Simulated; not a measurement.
# C₂H₂F₄O: single points with varied inputs, part 2 of 2

Gaussian basis; the settings change from run to run. The steps go on from the part before.

## 9. r2SCAN50/pcseg-2

This run has density fitting with def2-universal-jkfit, D3(BJ) dispersion, the search for lower states set to light.

in.yaml

```yaml
crystal:
  periodic: [false, false, false]
  atoms:
    - {symbol: F, position_ang: [0.621853, -1.618971, 1.556753]}
    - {symbol: C, position_ang: [0.409022, -1.031360, 0.381079]}
    - {symbol: F, position_ang: [1.484521, -1.251602, -0.392906]}
    - {symbol: O, position_ang: [0.256425, 0.308526, 0.625904]}
    - {symbol: C, position_ang: [-0.433756, 1.025697, -0.316342]}
    - {symbol: F, position_ang: [-0.922971, 2.102387, 0.295896]}
    - {symbol: F, position_ang: [0.391054, 1.442739, -1.290724]}
    - {symbol: H, position_ang: [-0.468114, -1.474776, -0.105644]}
    - {symbol: H, position_ang: [-1.249636, 0.450961, -0.771215]}
basis:
  gaussian: {orbitals: pcseg-2, fitting: {mean_field: def2-universal-jkfit}}
hamiltonian: {xc: {name: r2SCAN50}, dispersion: d3bj}
scf: {lower_state_search: light}
output: {forces: true}
```

The run is started by

```console
$ dft run in.yaml --threads 4 --pin off --events-out ev --progress --plain --max-ram 10444MiB
```

What it wrote:

```text
Warning: the engine holds no damping parameters fitted to this dispersion correction and functional, so the run takes those fitted to r2scan50 beside the three-body term, which d3bj leaves out (hamiltonian.dispersion, under Limitations)
Functional definition: r2SCAN50
  name "r2SCAN50"
  cite "Bursch, Neugebauer, Ehlert & Grimme, J. Chem. Phys. 156, 134105 (2022) doi:10.1063/5.0086040"
  cite "Furness, Kaplan, Ning, Perdew & Sun, J. Phys. Chem. Lett. 11, 8208 (2020) doi:10.1021/acs.jpclett.0c02405"
  cite "Furness, Kaplan, Ning, Perdew & Sun, J. Phys. Chem. Lett. 11, 9248 (2020) doi:10.1021/acs.jpclett.0c03077"
  parent r2scan
  parameter a = 0.5
  parameter k0 = 0.174
  parameter k1 = 0.065
  parameter a1 = 4.9479
  exchange = (1 - a)*r2scan_x(k0 = k0, k1 = k1, a1 = a1) + a*exact_x
  correlation = r2scan_c
571 factors; integrals over basis functions are off by at most 1.0e0 eV
mean field evaluation 1: about -15013.6028 eV, gradient 4.8e1 eV
mean field evaluation 2: about -15013.9373 eV, gradient 4.6e1 eV
mean field evaluation 4: about -15016.8224 eV, gradient 6.5e-1 eV
mean field evaluation 8: about -15016.8274 eV, gradient 2.7e-2 eV
mean field -15016.82743699 eV, -551.8582295381 hartree, gradient 1.2e-5 eV, S^2 0.000000; 0 other end points of the search recorded, 0 dependent functions left out
the calculation of the forces begins
reference -15016.82744217 eV, -551.8582297287 hartree; 29, 29 occupied and 209, 209 virtual orbitals, 571 factors
Total energy: -15016.87135317 eV, -551.8598434279 hartree
Atom 0 at     0.621853    -1.618971     1.556753 Å, force    -0.106153     0.439450    -0.867499 eV/Å
Atom 1 at     0.409022    -1.031360     0.381079 Å, force     0.340526    -0.000796     0.152585 eV/Å
Atom 2 at     1.484521    -1.251602    -0.392906 Å, force    -0.762497     0.185832     0.603151 eV/Å
Atom 3 at     0.256425     0.308526     0.625904 Å, force    -0.237915    -0.314412    -0.641253 eV/Å
Atom 4 at    -0.433756     1.025697    -0.316342 Å, force     0.214058     0.300558     0.055339 eV/Å
Atom 5 at    -0.922971     2.102387     0.295896 Å, force     0.402668    -0.765454    -0.458922 eV/Å
Atom 6 at     0.391054     1.442739    -1.290724 Å, force    -0.578569    -0.283765     0.750261 eV/Å
Atom 7 at    -0.468114    -1.474776    -0.105644 Å, force     0.381386     0.181071     0.213413 eV/Å
Atom 8 at    -1.249636     0.450961    -0.771215 Å, force     0.346496     0.257516     0.192926 eV/Å
Dipole moment:    -0.516316    -0.291244    -0.228698 e Å
```

It took 4.2 s on 4 threads of Arm Neoverse V1, shared host; peak memory 0.39 GiB.

Largest force 0.990 eV/Å, dipole 3.05 D.

## 10. HF/cc-pVTZ-DK

Options: high accuracy.

Edit in.yaml of step 9 so:

```diff
@@ -13,5 +13,5 @@
 basis:
-  gaussian: {orbitals: pcseg-2, fitting: {mean_field: def2-universal-jkfit}}
-hamiltonian: {xc: {name: r2SCAN50}, dispersion: d3bj}
-scf: {lower_state_search: light}
+  gaussian: {orbitals: cc-pVTZ-DK}
+hamiltonian: {xc: {name: HF}}
+accuracy: high
 output: {forces: true}
```

Launched as before.

What it wrote:

```text
Functional definition: HF
  name "HF"
  cite "Fock, Z. Phys. 61, 126 (1930) doi:10.1007/BF01340294"
  parent pbe
  exchange = exact_x
  correlation = 0
4281 factors; integrals over basis functions are off by at most 1.1e-8 eV
mean field evaluation 1: about -14965.6613 eV, gradient 5.2e1 eV
mean field evaluation 2: about -14965.9311 eV, gradient 5.2e1 eV
mean field evaluation 4: about -14970.7109 eV, gradient 4.0e0 eV
mean field evaluation 8: about -14970.7690 eV, gradient 3.0e-1 eV
mean field evaluation 16: about -14970.7694 eV, gradient 2.1e-8 eV
mean field -14970.76937027 eV, -550.1656268056 hartree, gradient 2.0e-8 eV, S^2 0.000000; 0 other end points of the search recorded, 0 dependent functions left out
the calculation of the forces begins
reference -14970.76937027 eV, -550.1656268056 hartree; 29, 29 occupied and 209, 209 virtual orbitals, 4281 factors
Total energy: -14970.76937027 eV, -550.1656268056 hartree
Relativity: scalar
Atom 0 at     0.621853    -1.618971     1.556753 Å, force    -0.126592     0.477023    -1.031627 eV/Å
Atom 1 at     0.409022    -1.031360     0.381079 Å, force     0.449351    -0.166161     0.194166 eV/Å
Atom 2 at     1.484521    -1.251602    -0.392906 Å, force    -0.935365     0.200687     0.732634 eV/Å
Atom 3 at     0.256425     0.308526     0.625904 Å, force    -0.298230    -0.382086    -0.768102 eV/Å
Atom 4 at    -0.433756     1.025697    -0.316342 Å, force     0.179738     0.485341    -0.021395 eV/Å
Atom 5 at    -0.922971     2.102387     0.295896 Å, force     0.449448    -0.885990    -0.569787 eV/Å
Atom 6 at     0.391054     1.442739    -1.290724 Å, force    -0.725237    -0.336488     0.899790 eV/Å
Atom 7 at    -0.468114    -1.474776    -0.105644 Å, force     0.545528     0.207003     0.311430 eV/Å
Atom 8 at    -1.249636     0.450961    -0.771215 Å, force     0.461358     0.400672     0.252890 eV/Å
Dipole moment:    -0.536519    -0.302471    -0.237270 e Å
```

It took 15 s on 4 threads of Arm Neoverse V1, shared host; peak memory 1.6 GiB.

Largest force 1.205 eV/Å, dipole 3.17 D.

## 11. All runs side by side

```csv
level,charge,multiplicity,geometry,functions,energy (eV),time
rPW86-PBE/6-31++G**,0,1,shaken,145,-15043.721,6.5 s
RPBE/x2c-TZVPPall,0,1,relaxed,245,-15038.733,2 s
PBE-QIDH/cc-pVDZ,0,1,relaxed,108,-15001.744,2.3 s
BLYP/cc-pVDZ,0,1,relaxed,108,-15019.588,0.7 s
PBE0-DH/pcseg-2,0,3,scaled,238,-15001.658,71 s
PBE0/def2-TZVP,-1,2,relaxed,229,-15010.263,5.5 s
PBEsol/def2-SVP,0,1,relaxed,108,-14948.029,0.7 s
r2SCAN50/pcseg-2,0,1,relaxed,238,-15016.871,4.2 s
HF/cc-pVTZ-DK,0,1,relaxed,238,-14970.769,15 s
```

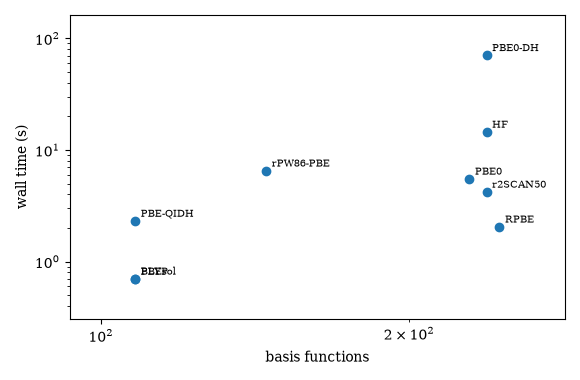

Wall time against the number of basis functions (shared host).

## 12. Summary of results

What follows sums up all 2 parts.

| quantity | value |
| --- | --- |
| runs | 9 |
| quickest | BLYP/cc-pVDZ, 0.7 s |
| slowest | PBE0-DH/pcseg-2, 71 s |
| spread of total energies, same state and geometry | 90.7 eV |
| dipole, same state and geometry | 2.52 to 3.17 D |

**Reading.** Run time spans a factor of 101, from BLYP/cc-pVDZ to PBE0-DH/pcseg-2. The jobs differ in tasks and options as well as level. Total energies at one charge and spin differ by 91 eV between levels, so only differences within one level mean anything. At the PBE0-D4/def2-TZVP geometry and in the same state, runs without warnings or point charges leave forces up to 1.20 eV/Å (HF/cc-pVTZ-DK), against 13.6 eV/Å where the atoms were moved. At that geometry and state the dipole changes by 26 % between the lowest and highest value.
